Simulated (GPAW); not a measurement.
**Collinear magnetic orders of NiC2S2N2 with GPAW**

A self-consistent run ends on one state, which hangs on the start. Several orders of NiC2S2N2 are started in GPAW and their energies compared.

Program: GPAW 26.7.0. Level of theory: PBE with U = 6 eV on Ni d; plane waves with GPAW's PAW setups, scalar-relativistic. Results are calculated unless marked as measured.

### Step 1. The structure

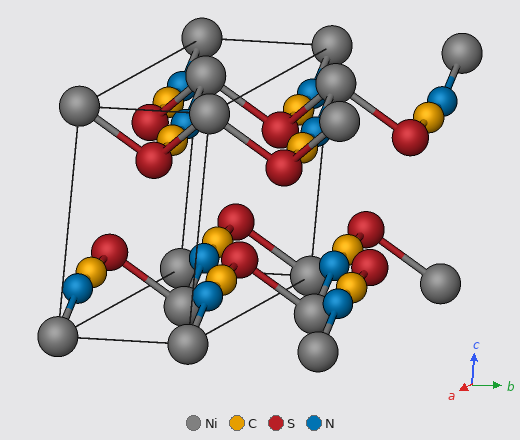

The cell as given, slightly off an axis (nickel grey, carbon orange, sulfur red, nitrogen blue). 1×2×1 cells are drawn. This picture shows the conventional cell, with its axes. Some periodic images of atoms are drawn too.

### Step 2. Run 1 (ferro +)

The parallel start comes first: it fits the smallest cell, keeps the most symmetry and shows whether parallel moments form. A Hubbard U of customary size acts on the open shell; it was not fitted to this crystal.

order1.py reads:

```python
import json
import numpy as np
from ase import Atoms
from ase.parallel import paropen, parprint
from gpaw import GPAW

atoms = Atoms(['Ni', 'C', 'C', 'S', 'S', 'N', 'N'],
    cell=[[5.2535, -1.809445, 0.0],
         [5.2535, 1.809445, 0.0],
         [-1.85402868, 0.0, 5.87700863]],
    scaled_positions=[[0.0, 0.0, 0.0],
         [0.7633, 0.7633, 0.2086],
         [0.2367, 0.2367, 0.7914],
         [0.6222, 0.6222, 0.2543],
         [0.3778, 0.3778, 0.7457],
         [0.8675, 0.8675, 0.1699],
         [0.1325, 0.1325, 0.8301]],
    pbc=True,
    magmoms=[2.0, 0.0, 0.0, 0.0, 0.0, 0.0, 0.0])
atoms.calc = GPAW(mode={'name': 'pw', 'ecut': 700},
    xc='PBE',
    kpts={'size': (8, 8, 4), 'gamma': True},
    occupations={'name': 'fermi-dirac', 'width': 0.05},
    convergence={'density': 1e-05, 'energy': 1e-05},
    maxiter=200,
    setups={'Ni': ':d,6.0'},
    symmetry={'tolerance': 1e-4},
    txt='order1.txt')
e = atoms.get_potential_energy(force_consistent=True)
res = {'free_energy': e, 'energy_sigma0': atoms.get_potential_energy(), 'fermi_energy': atoms.calc.get_fermi_level()}
res['moments'] = atoms.get_magnetic_moments().tolist()
res['total'] = atoms.get_magnetic_moment()
parprint('site moments (muB):', np.round(res['moments'], 3))
parprint(f"total moment: {res['total']:.3f} muB")
parprint(f'free energy: {e:.6f} eV')
atoms.calc.write('order1.gpw')
with paropen('results.json', 'w') as f:
    json.dump(res, f)
```

Launch:

```sh
OMP_NUM_THREADS=1 mpirun -n 4 gpaw python order1.py > order1.log
```

Output:

```text
UserWarning: The angles between your unit-cell vectors are 106.5, 106.5 and 38.0 degrees.  Results may be wrong!  Please Niggli-reduce your unit-cell so that the angles are closer to 90 degrees:

  from ase.build import niggli_reduce
  niggli_reduce(atoms)

UserWarning: The angles between your unit-cell vectors are 106.5, 106.5 and 38.0 degrees.  Results may be wrong!  Please Niggli-reduce your unit-cell so that the angles are closer to 90 degrees:

  from ase.build import niggli_reduce
  niggli_reduce(atoms)

UserWarning: The angles between your unit-cell vectors are 106.5, 106.5 and 38.0 degrees.  Results may be wrong!  Please Niggli-reduce your unit-cell so that the angles are closer to 90 degrees:

  from ase.build import niggli_reduce
  niggli_reduce(atoms)

UserWarning: The angles between your unit-cell vectors are 106.5, 106.5 and 38.0 degrees.  Results may be wrong!  Please Niggli-reduce your unit-cell so that the angles are closer to 90 degrees:

  from ase.build import niggli_reduce
  niggli_reduce(atoms)

site moments (muB): [ 1.684e+00 -1.000e-03 -1.000e-03  5.800e-02  5.800e-02  3.400e-02
  3.400e-02]
total moment: 2.000 muB
free energy: -47.367303 eV

--- order1.txt ---
Input parameters:
  mode=PW(ecut=700),
  convergence={'density': 1e-05, 'energy': 1e-05},
  kpts=MonkhorstPack(size=(8, 8, 4), gamma=True),
  maxiter=200,
  occupations=Occupations(name='fermi-dirac', width=0.05),
  setups={'Ni': ':d,6.0'},
  symmetry=Symmetry(tolerance=0.0001),
  xc=XC(name='PBE')

Diagonalizing LCAO Hamiltonian
Converting LCAO to pw mode

       N
          C   S

                      S   C  N

       Ni

Atoms  # Å, Bohr magnetons
|   | symbol |         x |         y |        z |    initial magnetic moments |
|---|--------|-----------|-----------|----------|-----------------------------|
| 0 |     Ni |  0.000000 |  0.000000 | 0.000000 | ( 0.0000,  0.0000,  2.0000) |
| 1 |      C |  7.633243 | -0.000000 | 1.225944 | ( 0.0000,  0.0000,  0.0000) |
| 2 |      C |  1.019729 | -0.000000 | 4.651065 | ( 0.0000,  0.0000,  0.0000) |
| 3 |      S |  6.065976 |  0.000000 | 1.494523 | ( 0.0000,  0.0000,  0.0000) |
| 4 |      S |  2.586995 |  0.000000 | 4.382485 | ( 0.0000,  0.0000,  0.0000) |
| 5 |      N |  8.799823 | -0.000000 | 0.998504 | ( 0.0000,  0.0000,  0.0000) |
| 6 |      N | -0.146852 | -0.000000 | 4.878505 | ( 0.0000,  0.0000,  0.0000) |

Unit cell  # Å
| periodic |         x |         y |        z |  lengths |     angles |
|----------|-----------|-----------|----------|----------|------------|
|      yes |  5.253500 | -1.809445 | 0.000000 | 5.556380 | 106.526328 |
|      yes |  5.253500 |  1.809445 | 0.000000 | 5.556380 | 106.526328 |
|      yes | -1.854029 |  0.000000 | 5.877009 | 6.162520 |  38.010138 |

Number of symmetries: 4

BZ-sampling:
  Number of BZ points: 256
  Number of IBZ points: 78

  Monkhorst-Pack size: [8, 8, 4]
  Monkhorst-Pack shift: [0.0625, 0.0625, 0.125]

K-points  # in reciprocal-cell coordinates
|     |                                coordinates |     weight |
|-----|--------------------------------------------|------------|
|   0 | (  0.00000000,   0.00000000,   0.00000000) | 0.00390625 |
|   1 | (  0.00000000,   0.00000000,   0.25000000) | 0.00781250 |
|   2 | (  0.00000000,   0.00000000,   0.50000000) | 0.00390625 |
|   3 | (  0.12500000,  -0.12500000,   0.00000000) | 0.00781250 |
|   4 | (  0.12500000,  -0.12500000,   0.25000000) | 0.01562500 |
|   5 | (  0.12500000,  -0.12500000,   0.50000000) | 0.00781250 |
|   6 | (  0.12500000,   0.00000000,  -0.25000000) | 0.01562500 |
|   7 | (  0.12500000,   0.00000000,   0.00000000) | 0.01562500 |
|   8 | (  0.12500000,   0.00000000,   0.25000000) | 0.01562500 |
|   9 | (  0.12500000,   0.00000000,   0.50000000) | 0.01562500 |
| ... |                                            |            |
|  77 | (  0.50000000,   0.50000000,   0.50000000) | 0.00390625 |

Plane wave coefficients: 4732
Cutoff: 700.0 eV

Spin-components: 2 (collinear spins)
Bands:           33
Projectors:      36
Spin-degeneracy: 1
Datatype:        complex128

Parallelization:
  kpt:    4
  domain: 1
  band:   1

Density:
  Valence electrons: 46.0
  Components: 2
  Grid points: [35 35 40]
  Charge: 0.0  # |e|

Potential:
  Grid points: [35 35 40]

species:
  Ni:
    name:    Nickel
    Z:       28.0
    valence: 16
    core:    12
    charge:  0.0  # [|e|]
    Hubbard: {U: 6.0,  # eV
              l: 2,
              scale: True}
    compensation charges:
      type: gauss
      rc: 0.36  # [Å]
      lmax: 2
    cutoffs:
      filter: 2.14  # [Å]
      core: 1.98  # [Å]
    projectors
    | kind |    occ | energy [eV] | rcut [Å] |
    |------|--------|-------------|----------|
    |   4s |  2.000 |      -5.642 |    1.164 |
    |   3p |  6.000 |     -71.394 |    1.207 |
    |   4p |  0.000 |      -1.226 |    1.207 |
    |   3d |  8.000 |      -8.875 |    1.138 |
    |    s |        |      21.570 |    1.164 |
    |    d |        |      18.337 |    1.138 |

    Using partial waves for Ni as LCAO basis

  C:
    name:    Carbon
    Z:       6.0
    valence: 4
    core:    2
    charge:  0.0  # [|e|]
    compensation charges:
      type: gauss
      rc: 0.20  # [Å]
      lmax: 2
    cutoffs:
      filter: 1.14  # [Å]
      core: 1.14  # [Å]
    projectors
    | kind |    occ | energy [eV] | rcut [Å] |
    |------|--------|-------------|----------|
    |   2s |  2.000 |     -13.751 |    0.635 |
    |   2p |  2.000 |      -5.284 |    0.635 |
    |    s |        |      13.461 |    0.635 |
    |    p |        |      21.927 |    0.635 |
    |    d |        |       0.000 |    0.635 |

    Using partial waves for C as LCAO basis

  S:
    name:    Sulfur
    Z:       16.0
    valence: 6
    core:    10
    charge:  0.0  # [|e|]
    compensation charges:
      type: gauss
      rc: 0.24  # [Å]
      lmax: 2
    cutoffs:
      filter: 1.77  # [Å]
      core: 1.66  # [Å]
    projectors
    | kind |    occ | energy [eV] | rcut [Å] |
    |------|--------|-------------|----------|
    |   3s |  2.000 |     -17.254 |    0.974 |
    |   3p |  4.000 |      -7.008 |    0.979 |
    |    s |        |       9.957 |    0.974 |
    |    p |        |      20.203 |    0.979 |
    |    d |        |       0.000 |    0.900 |

    Using partial waves for S as LCAO basis

  N:
    name:    Nitrogen
    Z:       7.0
    valence: 5
    core:    2
    charge:  0.0  # [|e|]
    compensation charges:
      type: gauss
      rc: 0.18  # [Å]
      lmax: 2
    cutoffs:
      filter: 1.11  # [Å]
      core: 0.96  # [Å]
    projectors
    | kind |    occ | energy [eV] | rcut [Å] |
    |------|--------|-------------|----------|
    |   2s |  2.000 |     -18.583 |    0.603 |
    |   2p |  3.000 |      -7.089 |    0.529 |
    |    s |        |       8.629 |    0.603 |
    |    p |        |      20.123 |    0.529 |
    |    d |        |       0.000 |    0.577 |

    Using partial waves for N as LCAO basis

Reference energy: -68101.937482  # eV

eigensolver:
  PPCG
  Converge bands: occupied
  niter=2

density mixing:
  MSR1-Mixer
  Pratt-step length: 0.05
  Maximum mixing coefficient: 0.75
  Old densities: 10
  SVD Regularization: 0.005
  Good broyden scale: 1.0
  Trust region scale: 1.0
  Backstep threshold: 4.0
  History deletion threshold: 6.0
  Fourier metric: weight=20.0, sigma=0.015

occupation numbers:
  Fermi-Dirac:
    width: 0.0500  # eV

poisson solver:
  ecut: 5600.0  # eV

xc functional:
  name: PBE with 2 nearest neighbor stencil

convergence criteria:
- Maximum integral of absolute [dens]ity change: 1e-05 electrons / valence electron
- Maximum [total energy] change in last 3 cyles: 1e-05 eV / valence electron
- Maximum integral of absolute [eigenst]ate change: 4e-08 eV^2 / valence electron
maximum number of iterations: 200

SCF iterations
|iter     |      energy | eigst |  dens |  magmom |
|---------|-------------|-------|-------|---------|
|iter:   1|       0s |  -48.684141 | +0.75 |       |  +2.0007|
|iter:   2|      26s |  -47.803140 | -1.22 | -0.82 |  +1.9957|
|iter:   3|      45s |  -46.584424 | -0.68 | -0.90 |  +2.0369|
|iter:   4|      67s |  -46.669100 | -1.94 | -1.12 |  +2.0505|
|iter:   5|      90s |  -47.102568 | -2.11 | -1.41 |  +2.0285|
|iter:   6|     116s |  -47.298940 | -2.63 | -1.83 |  +2.0078|
|iter:   7|     141s |  -47.357659 | -3.04 | -2.11 |  +1.9977|
|iter:   8|     166s |  -47.364659 | -3.52 | -2.33 |  +1.9961|
|iter:   9|     191s |  -47.366757 | -3.89 | -2.46 |  +1.9977|
|iter:  10|     216s |  -47.366982 | -4.17 | -2.78 |  +1.9989|
|iter:  11|     244s |  -47.367051c| -5.16 | -3.28 |  +1.9997|
|iter:  12|     269s |  -47.367114c| -6.19 | -3.77 |  +2.0000|
|iter:  13|     294s |  -47.367171c| -6.51 | -4.06 |  +2.0000|
|iter:  14|     320s |  -47.367232c| -6.40 | -4.40 |  +2.0000|
|iter:  15|     345s |  -47.367281c| -6.34 | -4.50 |  +2.0000|
|iter:  16|     370s |  -47.367300c| -6.47 | -4.47 |  +2.0000|
|iter:  17|     395s |  -47.367302c| -7.29 | -4.67 |  +2.0000|
|iter:  18|     421s |  -47.367303c| -7.80c| -5.06c|  +2.0000|

Converged in 18 steps
Energy contributions relative to reference atoms: (reference = -68101.937482)

Energy contributions:
  Kinetic:          76.006726
  Coulomb:         -72.950070
  Zero:              0.295616
  External:          0.000000
  Xc:              -50.719575
  Entropy:          -0.000000
  Spinorbit:         0.000000
  ----------------------------
  Free energy:     -47.367303
  Extrapolated:    -47.367303

dipole moment: (-17.536109, -0.000000, -11.910344)  # |e|*Ang

Total magnetic moment: (0.000000, 0.000000, 2.000002)

Local magnetic moments
|        x |        y |         z |
|----------|----------|-----------|
| 0.000000 | 0.000000 |  1.684447 |  # Ni   0
| 0.000000 | 0.000000 | -0.000768 |  # C    1
| 0.000000 | 0.000000 | -0.000768 |  # C    2
| 0.000000 | 0.000000 |  0.058335 |  # S    3
| 0.000000 | 0.000000 |  0.058335 |  # S    4
| 0.000000 | 0.000000 |  0.033542 |  # N    5
| 0.000000 | 0.000000 |  0.033542 |  # N    6

Fermi level: 3.595
Eigenvalues  # (at kpt = [0.000, 0.000, 0.000])
| band index |      eig [eV] | occ [0-1] |      eig [eV] | occ [0-1] |
|------------|---------------|-----------|---------------|-----------|
|          0 |       -62.082 |     1.000 |       -60.007 |     1.000 |
|        ... |               |           |               |           |
|         15 |        -1.875 |     1.000 |        -0.900 |     1.000 |
|         16 |        -1.149 |     1.000 |        -0.694 |     1.000 |
|         17 |        -0.768 |     1.000 |        -0.665 |     1.000 |
|         18 |        -0.725 |     1.000 |         1.155 |     1.000 |
|         19 |        -0.296 |     1.000 |         1.185 |     1.000 |
|         20 |         1.074 |     1.000 |         1.348 |     1.000 |
|         21 |         1.254 |     1.000 |         1.499 |     1.000 |
|         22 |         1.786 |     1.000 |         5.266 |     0.000 |
|         23 |         2.404 |     1.000 |         5.720 |     0.000 |
|         24 |         6.000 |     0.000 |         6.523 |     0.000 |
|         25 |         6.712 |     0.000 |         6.778 |     0.000 |
|         26 |         7.722 |     0.000 |         7.871 |     0.000 |
|         27 |         8.006 |     0.000 |         8.073 |     0.000 |
|         28 |         8.514 |     0.000 |         8.556 |     0.000 |
|         29 |         8.526 |     0.000 |         8.848 |     0.000 |
|         30 |         9.169 |     0.000 |         9.246 |     0.000 |
|        ... |               |           |               |           |
|         32 |        12.358 |     0.000 |        12.551 |     0.000 |

Gap: 2.496 eV
Transition (v -> c):
  (s=0, k=58, n=23, [0.38, 0.38, 0.25]) -> (s=1, k=50, n=22, [0.38, 0.12, 0.25])
Direct/indirect transitions are different
Direct gap: 2.688 eV
Transition at: (s=0->1, k=59, n=23, [0.38, 0.38, 0.50])
```

It took 7.9 min on 4 MPI ranks of Intel Xeon Platinum 8259CL at 2.50GHz (Skylake/Cascade Lake), shared host; peak memory 1.6 GiB; 31 min of CPU time.

The program warns that the cell vectors are strongly skewed. A reduced cell would be the safer input.

Spin moment in the augmentation sphere by atom:

| atom | spin moment in the augmentation sphere (μB) |
| --- | --- |
| Ni1 | 1.68 |
| C2 | 0.00 |
| C3 | 0.00 |
| S4 | 0.06 |
| S5 | 0.06 |
| N6 | 0.03 |
| N7 | 0.03 |

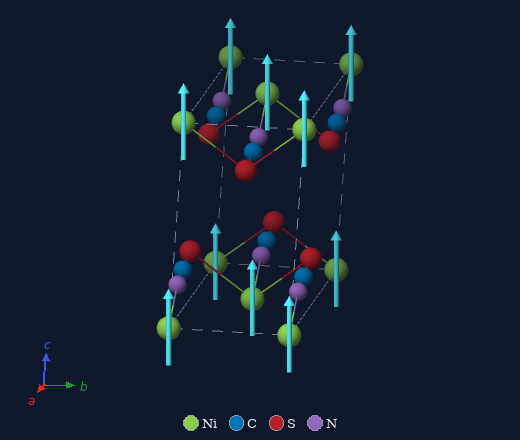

Spin moment in the augmentation sphere as arrows, the longest 1.68 μB. Up and down stand for the sign. Arrows give size and sign along the axis of quantisation, drawn up and down the page. Some periodic images of atoms are drawn too.

This step gave:

- magnetization: 2.000 μB
- final state: ferromagnetic

After 18 cycles the largest moment stands at 1.68 μB.

[end of part 1 of 2]

[Logs and program files are shortened in this print: banners, set-up blocks, solver, clock and traceback lines can be left out without a mark of their own.]

[Logs are printed without paths, hosts, clocks, repeated set-up lines and the standing remarks that a program may print on its own settings, such as how far it seeks lower states.]

[Hosts, paths, dates, database ids (printed as entryN), source tags and the programs' standing remarks are cut or masked in the printed files.]

[Where a cell is said to come from a database of computed structures, the database is the Materials Project.]
